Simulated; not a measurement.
## Run report: CdTe, single-point calculation

The run: single-point calculation of CdTe (2 atoms in the cell). Method and program: DFT, PBE, plane waves, PAW, no spin polarisation.

The structure derives from an entry of the Crystallography Open Database. Figures and captions count atoms from 1; the log counts them from 0 in places.

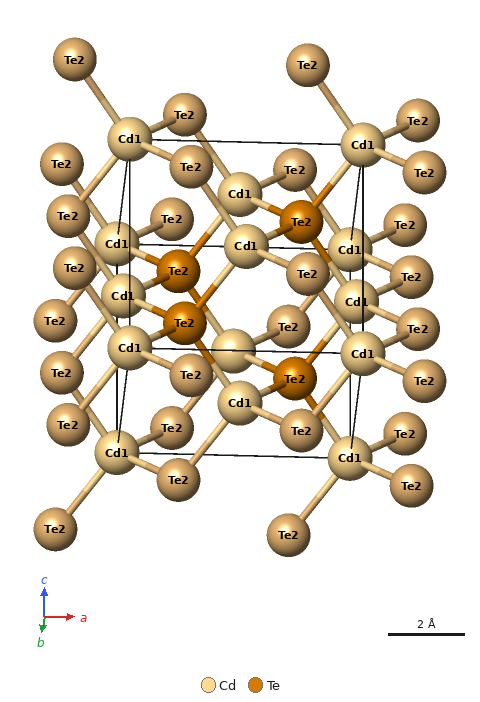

**Figure 1.** The structure as given in the input (ball-and-stick view of the cell 4 times as large as that of the calculation, set on its symmetry axes, seen at an oblique angle; neighbours outside the cell are drawn fainter; atoms are numbered from 1 in the order of the input). Near neighbours in the crystal (not all of them lie inside the picture): Cd has 4 Te at 2.67 Å; Te has 4 Cd at 2.67 Å.

The input:
```yaml
crystal:
  lattice:
    - [0.0, 3.0874452914, 3.0874452914]
    - [3.0874452914, 0.0, 3.0874452914]
    - [3.0874452914, 3.0874452914, 0.0]
  atoms:
    - { symbol: Cd, position: [0.0, 0.0, 0.0] }
    - { symbol: Te, position: [0.75, 0.75, 0.75] }
basis:
  ecutwfc: 420
kpoints:
  mp_grid: { grid: [10, 10, 10] }
hamiltonian:
  xc: pbe
scf:
  occupations: { method: fixed }
  convergence: { dr2_threshold: 1.0e-11 }
output:
  forces: true
  eigenvalues: true
  stress: true
```

Launched with:
```bash
dft run input.yaml --threads 1 --pin off --max-ram 3072MiB --backend cpu --events-out ev --progress --plain --runs-dir out
```

What the program printed:
```
Engine: dft, x86_64-unknown-linux-gnu
Pseudopotentials: kind: paw
Pseudopotential: Cd, paw, valence charge 20, recommended cutoff 420 eV (normal), Cd.paw
Pseudopotential: Te, paw, valence charge 16, recommended cutoff 420 eV (normal), Te.paw
Functional definition: PBE
  parameter kappa = 0.804
  parameter beta = 0.06672455060314922
  exchange = pbe_x(kappa = kappa, mu = beta*pi^2/3)
  correlation = pbe_c(beta = beta)
Crystal: 2 atoms, lattice volume = 58.861 Å³
Basis set: ecut = 420 eV, 1139 PW (Γ), exchange–correlation on 60×60×60 points (8 copies of the dense FFT grid, shifted against one another)
Bands: 22, of which v1, the nominal top of the filled ones, is band 18 counted from 1 (17 counted from 0)
Symmetry: 24 space group operations
Space group: F-43m (ITA 216), of the structure as read, at distance tolerance 3.9e-5 Å
k-points: 47 of 1000 (time reversal used)
Non-local potential: Cd, projectors of the file, l = 0: 3, l = 1: 2, l = 2: 2, l = 3: 1
Non-local potential: Te, projectors of the file, l = 0: 2, l = 1: 2, l = 2: 2, l = 3: 2
PAW form: soft (Blöchl's): semilocal exchange-correlation on the pseudo side does not see the compensation charge
PAW one-centre angular grid: Cd, 590 points (default); XC on 64 Gauss nodes
PAW one-centre angular grid: Te, 590 points (default); XC on 64 Gauss nodes
Initial density: superposition of atomic densities (neutral atoms: chi_scale 0, normalization atom), corrected by the library's trained network
Initial wavefunctions: pseudopotential atomic-orbital guess
Functional: x = pbe(κ = 0.804, μ = 0.2195149727645171), c = pbe(β = 0.06672455060314922)
SCF iter   1: F=—  HF=-15234.922268 eV  |F-HF|=—  |Δ(HF+E_count)|=         —  Δρ=1.22e-3  dr2=1.74e-3  ethr=1.77e-3  ⟨swp⟩=4.9  Hψ=4027  notcnv=0  defer=88
preconditioner: auto → none  [insulator: Δε(μ)=1.211 eV  Ē_g=12.072 eV  n_scr=14 (ndim 8)  ℏωp=20.5 eV  f_vac=0.147  ε∞_Penn≈3.9]
SCF iter   2: F=—  HF=-15234.921751 eV  |F-HF|=—  |Δ(HF+E_count)|=   5.17e-4  Δρ=5.21e-4  dr2=1.50e-4  ethr=4.84e-6  ⟨swp⟩=3.2  Hψ=2147  notcnv=0  defer=88
SCF iter   3: F=—  HF=-15234.921759 eV  |F-HF|=—  |Δ(HF+E_count)|=   7.63e-6  Δρ=1.84e-4  dr2=1.89e-5  ethr=4.17e-7  ⟨swp⟩=2.1  Hψ=1914  notcnv=0  defer=88
SCF iter   4: F=—  HF=-15234.921770 eV  |F-HF|=—  |Δ(HF+E_count)|=   1.14e-5  Δρ=6.59e-5  dr2=2.40e-6  ethr=5.25e-8  ⟨swp⟩=2.0  Hψ=1426  notcnv=0  defer=68
SCF iter   5: F=—  HF=-15234.921772 eV  |F-HF|=—  |Δ(HF+E_count)|=   2.47e-6  Δρ=1.50e-5  dr2=9.83e-8  ethr=6.66e-9  ⟨swp⟩=2.0  Hψ=1457  notcnv=0  defer=28
SCF iter   6: F=—  HF=-15234.921773 eV  |F-HF|=—  |Δ(HF+E_count)|=   3.17e-7  Δρ=2.04e-6  dr2=1.71e-9  ethr=2.73e-10  ⟨swp⟩=2.0  Hψ=1457  notcnv=0  defer=34
SCF iter   7: F=—  HF=-15234.921773 eV  |F-HF|=—  |Δ(HF+E_count)|=   2.62e-9  Δρ=6.20e-7  dr2=1.36e-10  ethr=4.75e-12  ⟨swp⟩=2.0  Hψ=1707  notcnv=0  defer=34
SCF iter   8: F=-15234.921773 eV  HF=-15234.921773 eV  |F-HF|=3.64e-12  |Δ(HF+E_count)|=  2.84e-10  Δρ=7.40e-8  dr2=1.44e-12  ethr=1.00e-12  ⟨swp⟩=7.9  Hψ=6410  notcnv=0
SCF 1 converged in 8 iterations: F = -15234.921773 eV  dr2 = 1.44e-12
  greatest PAW one-centre occupation: 1.000 electrons in one spin orbital (limit 2), on the Cd atom at site 0 (counted from 0), in its partial waves of l = 0
```

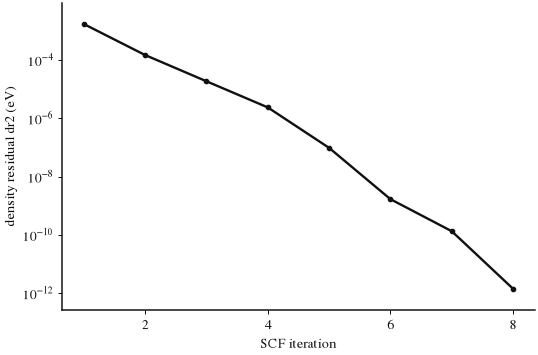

**Figure 2.** Convergence of the self-consistent field: density residual dr2 against the SCF iteration. The residual falls at every step.

```
SCF converged after 8 iterations
Free energy (F): -15234.921773 eV
Harris-Foulkes:  -15234.921773 eV  (|F-HF|=3.64e-12)
Internal energy: -15234.921773 eV  (E = F + TS)
E sigma→0 (E₀):  -15234.921773 eV
Fermi energy:    9.706645 eV
--- Per-component energies (eV) ---
  E_band       = -726.243831
  E_kinetic    = 689.261753
  E_local      = -5096.505778  (includes V_loc(G=0)·N_el)
  E_nonlocal   = -276.874055
  E_hartree    = 2602.970566
  E_xc         = -303.105036
  E_vxc        = -328.639488  (∫ρ·V_xc dr)
  E_paw        = -8745.346547  (= ΣΔE_a)
  E_vpaw       = -919.427162  (= ΣTr[D̂ρ^β])
  E_aug_tail   = -0.000154  (compensation charges beyond the density's cutoff)
  E_ewald      = -4105.322522
  E_smearing   = -0.000000  (= −TS)
  E_closure    = 0.000000  (closes the sum)
  Σ components = -15234.921773   (vs F -15234.921773, Δ=0.00e0)
--- Forces (eV/Å), atoms counted from 1 ---
  atom   1  Cd    -0.00000000    -0.00000000     0.00000000
  atom   2  Te     0.00000000    -0.00000000     0.00000000
  max |Σ_I F_I| component: 1.20e-16 eV/Å
--- Stress (GPa, compression-positive) ---
       11.999862      -0.000000      -0.000000
       -0.000000      11.999862       0.000000
       -0.000000       0.000000      11.999862
  P = ⅓ Tr σ = 11.9999 GPa (119.999 kbar)
--- Band table (eV; the first three rows and the last of 47) ---
  k-point 0: bands = ["-92.8601", "-53.9255", "-53.9255", "-53.9255", "-26.7030", "-26.7030", "-26.7030", "-26.6882", "-26.6882", "-2.4174", "0.8096", "0.8096", "0.8096", "1.1949", "1.1949", "9.7066", "9.7066", "9.7066", "10.9272", "14.1906", "14.1906", "14.1906"]
  k-point 1: bands = ["-92.8601", "-53.9255", "-53.9255", "-53.9255", "-26.7031", "-26.7030", "-26.7030", "-26.6882", "-26.6882", "-2.3654", "0.8204", "0.8204", "0.8412", "1.1936", "1.1936", "8.7263", "9.5826", "9.5826", "11.5864", "14.2057", "14.3663", "14.3663"]
  k-point 2: bands = ["-92.8601", "-53.9255", "-53.9255", "-53.9255", "-26.7031", "-26.7028", "-26.7028", "-26.6881", "-26.6881", "-2.2280", "0.8474", "0.8474", "0.9519", "1.1923", "1.1923", "7.2760", "9.2945", "9.2945", "11.9440", "14.7141", "14.7141", "14.7995"]
  k-point 46: bands = ["-92.8601", "-53.9256", "-53.9256", "-53.9255", "-26.7035", "-26.7027", "-26.7019", "-26.6882", "-26.6875", "-1.7072", "0.9879", "1.0048", "1.1367", "1.1983", "1.9998", "4.7528", "6.8021", "6.8646", "13.8218", "14.0500", "16.0179", "16.3854"]
```

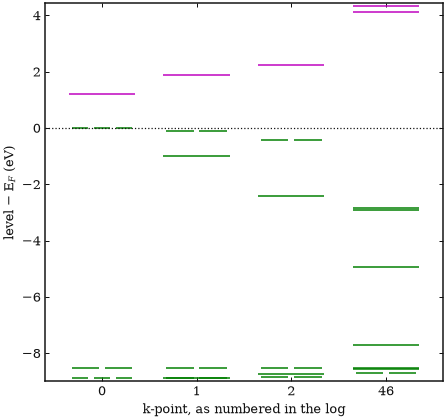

**Figure 3.** Kohn–Sham levels near the Fermi level (dotted) at the few k-points that the log prints; levels within 0.02 eV of each other stand side by side. Among these points the highest filled and lowest empty levels are 1.22 eV apart, which is the gap on the mesh.

Results in brief:

| quantity | value |
| --- | --- |
| outcome | converged |
| space group (tolerance 0.01 Å) | F-43m (216) |
| electrons treated | 36 |
| free energy | −15234.9218 eV |
| Fermi energy | 9.707 eV |
| gap on the k-point mesh | 1.22 eV |
| pressure | 12.00 GPa |
| largest force (length of the vector) | under 0.001 eV/Å |
| hardware | 1 thread of AMD EPYC (Zen 5), 64 GiB of memory available, shared host |
| wall time | 1.6 s |
| peak memory | 0.42 GiB |

Notes:

Settings chosen away from the usual ones: scf.convergence.dr2_threshold set to 1e-11. The cell is under a pressure of 12.0 GPa at this level, so it is not at its equilibrium volume.
